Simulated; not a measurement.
## The vacancy V_Al in AlN (F-43m) at charge +1

One charge state (+1) of a vacancy in AlN (F-43m), run in a cell of 54 host atoms with 1 Al taken out.

Method: plane-wave PAW DFT, r2SCAN; relaxation and single points of a defect supercell at fixed charge in a uniform background.

In doubt: warnings of the run leave room for a lower electronic state, so energies may not be the lowest and differences between runs may mislead.

## (1) The structure

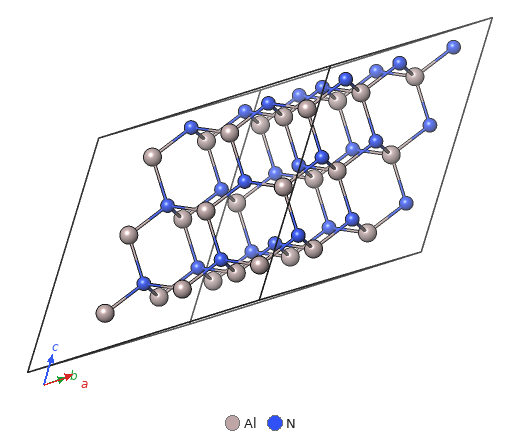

The starting structure, seen slightly off an axis (aluminium light grey, nitrogen blue).

The cell holds 53 atoms: 26 Al and 27 N. Cell: a = 9.270 Å, b = 9.270 Å, c = 9.270 Å, α = 60.0°, β = 60.0°, γ = 60.0°. It derives from AlN (space group F-43m). Nearest the centre at fractional (0.333, 0.667, 0.667): N30 at 1.89 Å, N18 at 1.89 Å, N35 at 1.89 Å, N34 at 1.89 Å, Al25 at 3.09 Å, Al23 at 3.09 Å, Al17 at 3.09 Å, Al5 at 3.09 Å. The cell carries charge +1.

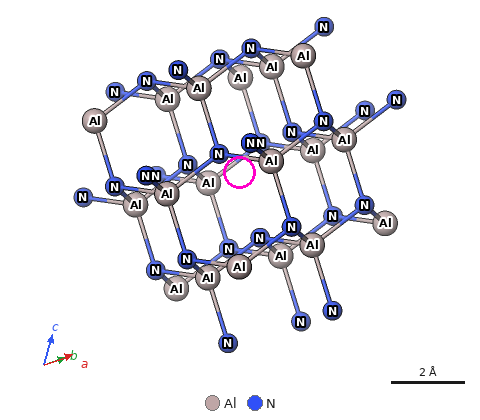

The atoms within 5 Å of the centre. A ring marks the centre wherever it is empty.

Coordinates:

```xyz
53
Lattice="0.0000 6.5546 6.5546 6.5546 0.0000 6.5546 6.5546 6.5546 0.0000" Properties=species:S:1:pos:R:3 pbc="T T T"
Al    0.0000    0.0000    0.0000
N     1.0924    1.0924    1.0924
Al    2.1849    2.1849    0.0000
N     3.2773    3.2773    1.0924
Al    4.3698    4.3698    0.0000
N     5.4622    5.4622    1.0924
Al    2.1849    0.0000    2.1849
N     3.2773    1.0924    3.2773
Al    4.3698    2.1849    2.1849
N     5.4622    3.2773    3.2773
Al    6.5546    4.3698    2.1849
N     7.6471    5.4622    3.2773
Al    4.3698    0.0000    4.3698
N     5.4622    1.0924    5.4622
Al    6.5546    2.1849    4.3698
N     7.6471    3.2773    5.4622
Al    8.7395    4.3698    4.3698
N     9.8320    5.4622    5.4622
Al    0.0000    2.1849    2.1849
N     1.0924    3.2773    3.2773
Al    2.1849    4.3698    2.1849
N     3.2773    5.4622    3.2773
Al    4.3698    6.5546    2.1849
N     5.4622    7.6471    3.2773
Al    2.1849    2.1849    4.3698
N     3.2773    3.2773    5.4622
Al    4.3698    4.3698    4.3698
N     5.4622    5.4622    5.4622
Al    6.5546    6.5546    4.3698
N     7.6471    7.6471    5.4622
Al    4.3698    2.1849    6.5546
N     5.4622    3.2773    7.6471
Al    6.5546    4.3698    6.5546
N     7.6471    5.4622    7.6471
N     9.8320    7.6471    7.6471
Al    0.0000    4.3698    4.3698
N     1.0924    5.4622    5.4622
Al    2.1849    6.5546    4.3698
N     3.2773    7.6471    5.4622
Al    4.3698    8.7395    4.3698
N     5.4622    9.8320    5.4622
Al    2.1849    4.3698    6.5546
N     3.2773    5.4622    7.6471
Al    4.3698    6.5546    6.5546
N     5.4622    7.6471    7.6471
Al    6.5546    8.7395    6.5546
N     7.6471    9.8320    7.6471
Al    4.3698    4.3698    8.7395
N     5.4622    5.4622    9.8320
Al    6.5546    6.5546    8.7395
N     7.6471    7.6471    9.8320
Al    8.7395    8.7395    8.7395
N     9.8320    9.8320    9.8320
```

The host's dielectric constants go in as inputs: 4.64 for the electrons alone, 8.52 with the ions, computed on the host (DFPT, PBEsol, on the r2SCAN cell), and a cell off the functional's own equilibrium shifts the ionic part.

The cell's shortest repeat is 9.3 Å.

The total moment is held at 2 μB.

## (2) Geometry, r2SCAN

Each atom starts 0.05 Å or so off its site in a random direction: a symmetric start keeps its symmetry, and would miss off-centre moves and Jahn–Teller distortions. Forces are taken at one point at (¼, ¼, ¼). The cell holds 1 electron fewer than the neutral one, with a uniform background that keeps it neutral on the whole. The moment is locked at 2 μB to get this spin state; other moments, where tried, are runs of their own.

The input, qp1_M2.relax/input.yaml:

```yaml
crystal:
  lattice:
    - [0.0, 6.55463774, 6.55463774]
    - [6.55463774, 0.0, 6.55463774]
    - [6.55463774, 6.55463774, 0.0]
  atoms:
    - { symbol: Al, position: [0.0, 0.0, 0.0] }
    - { symbol: "N", position: [0.08333333, 0.08333333, 0.08333333] }
    - { symbol: Al, position: [0.0, 0.0, 0.33333333] }
    - { symbol: "N", position: [0.08333333, 0.08333333, 0.41666667] }
    - { symbol: Al, position: [0.0, 0.0, 0.66666667] }
    - { symbol: "N", position: [0.08333333, 0.08333333, 0.75] }
    - { symbol: Al, position: [0.0, 0.33333333, 0.0] }
    - { symbol: "N", position: [0.08333333, 0.41666667, 0.08333333] }
    - { symbol: Al, position: [0.0, 0.33333333, 0.33333333] }
    - { symbol: "N", position: [0.08333333, 0.41666667, 0.41666667] }
    - { symbol: Al, position: [0.0, 0.33333333, 0.66666667] }
    - { symbol: "N", position: [0.08333333, 0.41666667, 0.75] }
    - { symbol: Al, position: [0.0, 0.66666667, 0.0] }
    - { symbol: "N", position: [0.08333333, 0.75, 0.08333333] }
    - { symbol: Al, position: [0.0, 0.66666667, 0.33333333] }
    - { symbol: "N", position: [0.08333333, 0.75, 0.41666667] }
    - { symbol: Al, position: [0.0, 0.66666667, 0.66666667] }
    - { symbol: "N", position: [0.08333333, 0.75, 0.75] }
    - { symbol: Al, position: [0.33333333, 0.0, 0.0] }
    - { symbol: "N", position: [0.41666667, 0.08333333, 0.08333333] }
    - { symbol: Al, position: [0.33333333, 0.0, 0.33333333] }
    - { symbol: "N", position: [0.41666667, 0.08333333, 0.41666667] }
    - { symbol: Al, position: [0.33333333, 0.0, 0.66666667] }
    - { symbol: "N", position: [0.41666667, 0.08333333, 0.75] }
    - { symbol: Al, position: [0.33333333, 0.33333333, 0.0] }
    - { symbol: "N", position: [0.41666667, 0.41666667, 0.08333333] }
    - { symbol: Al, position: [0.33333333, 0.33333333, 0.33333333] }
    - { symbol: "N", position: [0.41666667, 0.41666667, 0.41666667] }
    - { symbol: Al, position: [0.33333333, 0.33333333, 0.66666667] }
    - { symbol: "N", position: [0.41666667, 0.41666667, 0.75] }
    - { symbol: Al, position: [0.33333333, 0.66666667, 0.0] }
    - { symbol: "N", position: [0.41666667, 0.75, 0.08333333] }
    - { symbol: Al, position: [0.33333333, 0.66666667, 0.33333333] }
    - { symbol: "N", position: [0.41666667, 0.75, 0.41666667] }
    - { symbol: "N", position: [0.41666667, 0.75, 0.75] }
    - { symbol: Al, position: [0.66666667, 0.0, 0.0] }
    - { symbol: "N", position: [0.75, 0.08333333, 0.08333333] }
    - { symbol: Al, position: [0.66666667, 0.0, 0.33333333] }
    - { symbol: "N", position: [0.75, 0.08333333, 0.41666667] }
    - { symbol: Al, position: [0.66666667, 0.0, 0.66666667] }
    - { symbol: "N", position: [0.75, 0.08333333, 0.75] }
    - { symbol: Al, position: [0.66666667, 0.33333333, 0.0] }
    - { symbol: "N", position: [0.75, 0.41666667, 0.08333333] }
    - { symbol: Al, position: [0.66666667, 0.33333333, 0.33333333] }
    - { symbol: "N", position: [0.75, 0.41666667, 0.41666667] }
    - { symbol: Al, position: [0.66666667, 0.33333333, 0.66666667] }
    - { symbol: "N", position: [0.75, 0.41666667, 0.75] }
    - { symbol: Al, position: [0.66666667, 0.66666667, 0.0] }
    - { symbol: "N", position: [0.75, 0.75, 0.08333333] }
    - { symbol: Al, position: [0.66666667, 0.66666667, 0.33333333] }
    - { symbol: "N", position: [0.75, 0.75, 0.41666667] }
    - { symbol: Al, position: [0.66666667, 0.66666667, 0.66666667] }
    - { symbol: "N", position: [0.75, 0.75, 0.75] }
  host:
    repeats: [3, 3, 3]
    atoms:
      - { symbol: Al, position: [0.0, 0.0, 0.0] }
      - { symbol: "N", position: [0.25, 0.25, 0.25] }
total_charge: 1
basis:
  ecutwfc: 500
  xc_grid: 2
hamiltonian:
  xc: r2scan
kpoints:
  mp_grid: { grid: [1, 1, 1], shift: [0.25, 0.25, 0.25] }
magnetization:
  spin_polarized: true
  initial_magnetization: 2
  spin_locking: { lock_magnetization: hard }
scf:
  occupations: { method: fixed }
  max_iter: 100
output:
  forces: true
  charged_corrections:
    epsilon: 4.64
    static_epsilon: 8.52
    defect_position: [0.333333, 0.666667, 0.666667]
relax:
  f_tol: 0.02
  max_steps: 80
  random_displacement: { amplitude: 0.05, seed: 6633 }
checkpoint:
  write: "../qp1_M2.relax.run"
  compress: false
  write_wavefunctions: true
  write_every: 100000
```

Launch:

```console
> dft run input.yaml --threads 4 --pin off --max-ram 7536MiB --backend cpu --events-out ev --progress --plain --runs-dir out
```

Numbers of over 12 decimals in the logs are rounded to 6 here.

What it wrote:

```text
[... repeated set-up lines and file paths are left out, and long positions are rounded to six places ...]
Warning: This run holds its total moment fixed (magnetization.spin_locking.lock_magnetization: hard) and mixes its density by anderson or broyden (scf.mixing.algorithm, typed or taken by auto). [...]
Engine: dft, aarch64-unknown-linux-gnu
Pseudopotentials: kind: paw
Pseudopotential: Al, paw, valence charge 3, recommended cutoff 500 eV (meta_gga), Al.paw
Pseudopotential: N, paw, valence charge 5, recommended cutoff 500 eV (meta_gga), N.paw
Functional definition: r2SCAN
  parameter k0 = 0.174
  parameter k1 = 0.065
  parameter a1 = 4.9479
  exchange = r2scan_x(k0 = k0, k1 = k1, a1 = a1)
  correlation = r2scan_c
Crystal: 53 atoms, lattice volume = 563.217 Å³
Basis set: ecut = 500 eV, 14331 PW (Γ), exchange–correlation on 144×144×144 points (8 copies of the dense FFT grid, shifted against one another)
Bands: 160, of which v1, the nominal top of the filled ones, is band 106 counted from 1 (105 counted from 0)
Symmetry: 1 space group operations
k-points: 1
Non-local potential: Al, projectors of the file, l = 0: 2, l = 1: 2, l = 2: 1
Non-local potential: N, projectors of the file, l = 0: 2, l = 1: 2, l = 2: 1
PAW form: soft (Blöchl's): semilocal exchange-correlation on the pseudo side does not see the compensation charge
PAW frozen core: Al, regenerated for the run's functional (the file was generated under x = pbe(κ = 0.804, μ = 0.219515), c = pbe(β = 0.066725))
PAW frozen core: N, regenerated for the run's functional (the file was generated under x = pbe(κ = 0.804, μ = 0.219515), c = pbe(β = 0.066725))
PAW one-centre angular grid: Al, 302 points (default); XC on 160 Gauss nodes
PAW one-centre angular grid: N, 302 points (default); XC on 160 Gauss nodes
Initial density: superposition of atomic densities (chi_scale 0.1, normalization cell, long waves kept (reshape's long-wave potential 0.14 eV rms))
Starting moments: Σ|m| = 2 μB on 53 of 53 sites
Initial wavefunctions: pseudopotential atomic-orbital guess
Functional: x = r2scan, c = r2scan; τ floored in thin density (d = 2e-4 eV/Å³)
SCF iter   1: F=—  HF=-24549.524788 eV  |F-HF|=—  |Δ(HF+E_count)|=         —  Δρ=7.24e-2 (↑7.00e-2 ↓7.24e-2)  dr2=1.37e2  dr2_τ=3.87e0  dr2_m=7.87e-1  M=2.000 μB ∫|m|=2.027 μB  β_m=1.20  ethr=3.10e-3  ⟨swp⟩=5.0  Hψ=1050  notcnv=0  defer=102
preconditioner: auto → Resta (q_TF=auto, 2.318 Å⁻¹)  ε∞=3.3  [insulator: Δε(μ)=0.161 eV  Ē_g=15.134 eV  n_scr=112 (ndim 8)  ℏωp=22.8 eV  f_vac=0.000  ε∞_Penn≈3.3]
spin=Collinear: Resta preconditioning applied to the charge; magnetization (m = ρ↑ − ρ↓) channel mixes plain (no charge-response kernel on spin).
SCF iter   2: F=—  HF=-24523.824680 eV  |F-HF|=—  |Δ(HF+E_count)|=    2.57e1  Δρ=3.97e-2 (↑3.97e-2 ↓3.73e-2)  dr2=4.14e1  dr2_τ=4.81e-1  dr2_m=1.76e-1  M=2.000 μB ∫|m|=2.383 μB  β_m=1.20  ethr=3.10e-3  ⟨swp⟩=3.0  Hψ=560  notcnv=0  defer=103  κ⁻¹=1.0e0(r=1)
SCF iter   3: F=—  HF=-24520.252729 eV  |F-HF|=—  |Δ(HF+E_count)|=    3.57e0  Δρ=2.86e-2 (↑2.86e-2 ↓2.28e-2)  dr2=1.71e1  dr2_τ=4.40e-1  dr2_m=1.73e-1  M=2.000 μB ∫|m|=2.273 μB  β_m=1.20  ethr=3.10e-3  ⟨swp⟩=3.5  Hψ=496  notcnv=0  defer=103  κ⁻¹=7.3e-1(r=2)
SCF iter   4: F=—  HF=-24519.854736 eV  |F-HF|=—  |Δ(HF+E_count)|=   3.98e-1  Δρ=2.04e-2 (↑2.04e-2 ↓1.53e-2)  dr2=4.75e0  dr2_τ=7.34e-2  dr2_m=3.04e-1  M=2.000 μB ∫|m|=3.811 μB  β_m=1.20  ethr=3.10e-3  ⟨swp⟩=3.0  Hψ=490  notcnv=0  defer=103  κ⁻¹=6.6e-2(r=3)
SCF iter   5: F=—  HF=-24520.039841 eV  |F-HF|=—  |Δ(HF+E_count)|=   1.85e-1  Δρ=1.34e-2 (↑1.34e-2 ↓1.23e-2)  dr2=2.28e0  dr2_τ=3.09e-2  dr2_m=5.59e-2  M=2.000 μB ∫|m|=3.998 μB  β_m=1.20  ethr=2.24e-3  ⟨swp⟩=2.0  Hψ=366  notcnv=0  defer=101  κ⁻¹=7.5e-3(r=4)
SCF iter   6: F=—  HF=-24520.300623 eV  |F-HF|=—  |Δ(HF+E_count)|=   2.61e-1  Δρ=1.10e-2 (↑1.10e-2 ↓5.55e-3)  dr2=1.62e0  dr2_τ=2.30e-2  dr2_m=1.25e-1  M=2.000 μB ∫|m|=4.052 μB  β_m=1.20  ethr=1.08e-3  ⟨swp⟩=2.5  Hψ=452  notcnv=0  defer=103  κ⁻¹=1.6e-3(r=5)
SCF iter   7: F=—  HF=-24520.289173 eV  |F-HF|=—  |Δ(HF+E_count)|=   1.15e-2  Δρ=6.35e-3 (↑6.35e-3 ↓4.30e-3)  dr2=5.98e-1  dr2_τ=7.25e-3  dr2_m=3.23e-2  M=2.000 μB ∫|m|=3.984 μB  β_m=1.20  ethr=7.66e-4  ⟨swp⟩=1.5  Hψ=305  notcnv=0  defer=101  κ⁻¹=1.3e-3(r=6)
SCF iter   8: F=—  HF=-24520.379287 eV  |F-HF|=—  |Δ(HF+E_count)|=   9.01e-2  Δρ=5.08e-3 (↑5.08e-3 ↓1.92e-3)  dr2=2.82e-1  dr2_τ=4.64e-3  dr2_m=3.26e-2  M=2.000 μB ∫|m|=4.000 μB  β_m=1.20  ethr=2.82e-4  ⟨swp⟩=2.0  Hψ=368  notcnv=0  defer=104  κ⁻¹=3.6e-4(r=7)
SCF iter   9: F=—  HF=-24520.377192 eV  |F-HF|=—  |Δ(HF+E_count)|=   2.10e-3  Δρ=2.51e-3 (↑2.51e-3 ↓1.32e-3)  dr2=7.35e-2  dr2_τ=9.82e-4  dr2_m=7.10e-3  M=2.000 μB ∫|m|=3.956 μB  β_m=1.20  ethr=1.33e-4  ⟨swp⟩=1.5  Hψ=361  notcnv=0  defer=104  κ⁻¹=2.4e-4(r=8)
SCF iter  10: F=—  HF=-24520.382345 eV  |F-HF|=—  |Δ(HF+E_count)|=   5.15e-3  Δρ=1.30e-3 (↑1.30e-3 ↓6.06e-4)  dr2=1.78e-2  dr2_τ=3.91e-4  dr2_m=2.14e-3  M=2.000 μB ∫|m|=3.929 μB  β_m=1.20  ethr=3.47e-5  ⟨swp⟩=2.5  Hψ=356  notcnv=0  defer=104  κ⁻¹=8.3e-5(r=8)
[...]
relax step   7: F+E_penalty+E_count = -24523.19826241 eV  Δ(F+E_penalty+E_count) = -4.311e-8 eV  max|allowed force component| = 6.963e-3 eV/Å  Δτ_max = 0.0000 Å  (3 SCF iters, accepted)
[...]
relax step   8: F+E_penalty+E_count = -24523.19828360 eV  Δ(F+E_penalty+E_count) = -2.120e-5 eV  max|allowed force component| = 2.138e-3 eV/Å  Δτ_max = 0.0008 Å  (5 SCF iters, accepted)
NSCF: frozen V_eff on 1 k-points
the band table was solved once a step of the walk had ended and its energy, with any forces and stress, was formed, with the checks that follow a solve (1936 applications of the Hamiltonian). They found nothing against the state; [...]
iter 1 solved again at ethr=4.42e-11 eV; its pass at ethr=3.10e-3 eV (dr2=9.37e-8 eV) is discarded
SCF iter   1: F=—  HF=-24523.198284 eV  |F-HF|=—  |Δ(HF+E_count)|=         —  Δρ=2.57e-6 (↑2.52e-6 ↓2.57e-6)  dr2=9.38e-8  dr2_τ=1.24e-9  dr2_m=1.52e-9  M=2.000 μB ∫|m|=3.832 μB  β_m=1.20  ethr=4.42e-11  ⟨swp⟩=1.0  Hψ=888  notcnv=0
SCF iter   2: F=-24523.198284 eV  HF=-24523.198284 eV  |F-HF|=5.88e-9  |Δ(HF+E_count)|=   1.52e-8  Δρ=1.89e-6 (↑1.88e-6 ↓1.89e-6)  dr2=5.40e-8  dr2_τ=4.52e-10  dr2_m=5.93e-11  M=2.000 μB ∫|m|=3.832 μB  ethr=4.42e-11  ⟨swp⟩=3.0  Hψ=627  notcnv=0
SCF 9 converged in 2 iterations: F = -24523.198284 eV  dr2 = 5.40e-8
NSCF: frozen V_eff on 1 k-points
the band table was solved once a step of the walk had ended and its energy, with any forces and stress, was formed, with the checks that follow a solve (1291 applications of the Hamiltonian). They found nothing against the state; [...]
SCF converged after 2 iterations
Stability not checked: this state was not tested for a lower state beside it, because the mixer in use, unlike msr1, does not test its closes by its own steps (another_mixer; see scf.mixing.algorithm and scf.lower_state_search)
Magnetization: 2.0000 μB (107.0000 up, 105.0000 down)
Absolute magnetization: 3.8407 μB (∫|ρ↑−ρ↓|, with the PAW one-centre terms)
Spin contamination: 0.7582 ħ² per cell (⟨S²⟩ above its minimum at these occupations)
Per-site moments (μB) at R_I (Å): [(-5.3670943968219475e-6, 0.778927), (-0.00121508, 0.777788), (-2.049338869877379e-5, 0.778961), [... 50 left out ...]
Free energy (F): -24523.198284 eV
Harris-Foulkes:  -24523.198284 eV  (|F-HF|=5.88e-9)
Internal energy: -24523.198284 eV  (E = F + TS)
E sigma→0 (E₀):  -24523.198284 eV
Fermi energy:    6.302582 (↑ 6.302582, ↓ 6.298996) eV
--- Per-component energies (eV) ---
  E_band       = 226.380728
  E_kinetic    = 4293.583083
  E_local      = -6279.471627  (includes V_loc(G=0)·N_el)
  E_nonlocal   = 1459.454847
  E_hartree    = 2189.093589
  E_xc         = -2616.940685
  E_vxc        = -3163.234078  (∫ρ·V_xc dr)
  E_paw        = -15793.759158  (= ΣΔE_a)
  E_vpaw       = -632.231988  (= ΣTr[D̂ρ^β])
  E_aug_tail   = 0.000437  (compensation charges beyond the density's cutoff)
  E_vtau       = 170.092060  (kinetic-family band-sum trace: ∫τ·v_τ [+ j·A + Jᵃ·Aᵃ] dr)
  E_ewald      = -7772.797716
  E_core_change = -2.361053  (= ΣΔE_core)
  E_smearing   = -0.000000  (= −TS)
  E_closure    = 0.000000  (closes the sum)
  E_deformation_potential = 16.755772  (in the stress; not in F)
  Σ components = -24523.198284   (vs F -24523.198284, Δ=0.00e0)
--- Forces (eV/Å), atoms counted from 1 ---
  atom   1  Al    -0.00204111    -0.00080825    -0.00039744
  atom   2  N     -0.00165332     0.00011642     0.00032992
  [... 14 atoms left out ...]
  atom  17  Al    -0.00066364     0.00049476     0.00087844
  atom  18  N     -0.00184520     0.00032914    -0.00040337
  [... 2 atoms left out ...]
  atom  21  Al    -0.00038404     0.00059750     0.00025435
  [... 7 atoms left out ...]
  atom  29  Al    -0.00019156    -0.00058631     0.00115304
  atom  30  N     -0.00095251    -0.00103144    -0.00071244
  [... 2 atoms left out ...]
  atom  33  Al    -0.00025928    -0.00013793    -0.00045136
  atom  34  N     -0.00182607    -0.00022360    -0.00054984
  atom  35  N     -0.00171383    -0.00091123    -0.00054671
  [... 14 atoms left out ...]
  atom  50  Al     0.00007428     0.00162902    -0.00052429
  [... 1 atom left out ...]
  atom  52  Al    -0.00203675     0.00027923    -0.00007595
  [... 1 atom left out ...]
  max |Σ_I F_I| component: 6.98e-2 eV/Å
--- Charged-cell corrections in eV (Makov–Payne, q = +1.000 e, ε = 8.520) ---
  F (periodic)     = -24523.198284  (uncorrected; the corrections below are reported, never added to it)
  E_corr1          = +0.295549  (monopole, q²α_M/2εL)
  F Makov-Payne    = -24522.902734  (F + E_corr1; no measured alignment; for a localised charge, not one spread in a band: unchecked)
  no potential alignment in this run, which stands beside a crystal: run the host's input off dft write-host-input, and read the two finished runs by dft place-levels (neither reads a slab, a wire or a sheet, whose cell leaves a vacuum)
--- Band table (eV) ---
  k-point 0 ↑: bands = ["-9.3137", "-8.6383", "-8.3698", "-8.2390", [... 152 left out ...] "17.8441", "17.8736", "17.9242", "18.2946"]
  k-point 0 ↓: bands = ["-9.2316", "-8.5546", "-8.2581", "-8.0796", [... 152 left out ...] "17.8886", "17.9512", "18.0002", "18.3416"]
--- Relaxed structure (8 steps of the walk, 8 accepted, 0 SCFs on fresh bases) ---
  F+E_penalty+E_count = -24523.19828360 eV   max|allowed force component| = 2.138e-3 eV/Å
  atoms:
    - { symbol: Al, position: [3.026082704028371e-5, -0.000199, -0.000414] }
    - { symbol: N, position: [0.083828, 0.083049, 0.082848] }
    [... 14 atoms left out ...]
    - { symbol: Al, position: [-0.001103, 0.663212, 0.663010] }
    - { symbol: N, position: [0.047264, 0.761909, 0.761691] }
    [... 2 atoms left out ...]
    - { symbol: Al, position: [0.331059, 0.005924, 0.331649] }
    [... 7 atoms left out ...]
    - { symbol: Al, position: [0.331125, 0.331707, 0.663273] }
    - { symbol: N, position: [0.428784, 0.382120, 0.760705] }
    [... 2 atoms left out ...]
    - { symbol: Al, position: [0.331126, 0.663453, 0.331530] }
    - { symbol: N, position: [0.428771, 0.760891, 0.381953] }
    - { symbol: N, position: [0.429148, 0.761478, 0.761285] }
    [... 14 atoms left out ...]
    - { symbol: Al, position: [0.673467, 0.662836, 0.332953] }
    [... 1 atom left out ...]
    - { symbol: Al, position: [0.673633, 0.663194, 0.662984] }
    [... 1 atom left out ...]
```

It took 3 min on 4 threads of Arm Neoverse V1, shared host; peak memory 1.8 GiB.

(Part 1 of 2 ends here.)

[Logs are printed without paths, hosts, clocks, repeated set-up lines and the standing remarks that a program may print on its own settings, such as how far it seeks lower states.]

[Hosts, paths, dates, database ids (printed as entryN), source tags and the programs' standing remarks are cut or masked in the printed files.]

[A defect's name tells the site on which it was built; relaxed atoms can leave that site.]

[For some hosts the program warned that the k-mesh of the response run may be too coarse for force constants and the static dielectric constant; such warnings are not shown here.]
